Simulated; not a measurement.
# The crystal structure of LiF

LiF (space group Pm3̄m, No. 221); a = 2.466 Å. Cell and atoms were relaxed with LDA.

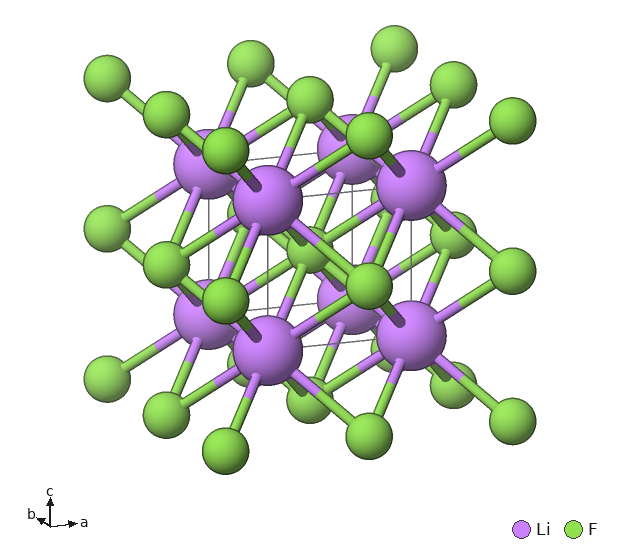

Atoms beyond the cell are drawn where they complete the neighbours of those inside.

Each Li has eight F neighbours, 2.14 Å away, at the corners of a regular cube. The LiF₈ cubes share faces, edges and corners with one another. Each F is bound to eight Li. The bonds link all atoms into one three-dimensional net.

The conventional cell holds 1 formula unit in 15.0 Å³, which makes a density of 2.87 g/cm³. This is not the usual form of LiF, which has the space group Fm3̄m.

Measured cost: 2 s on 4 threads of Arm Neoverse N1, shared host (cell relaxation, LDA, LiF, 2 atoms, k-mesh 8×8×8, cutoff 420 eV).
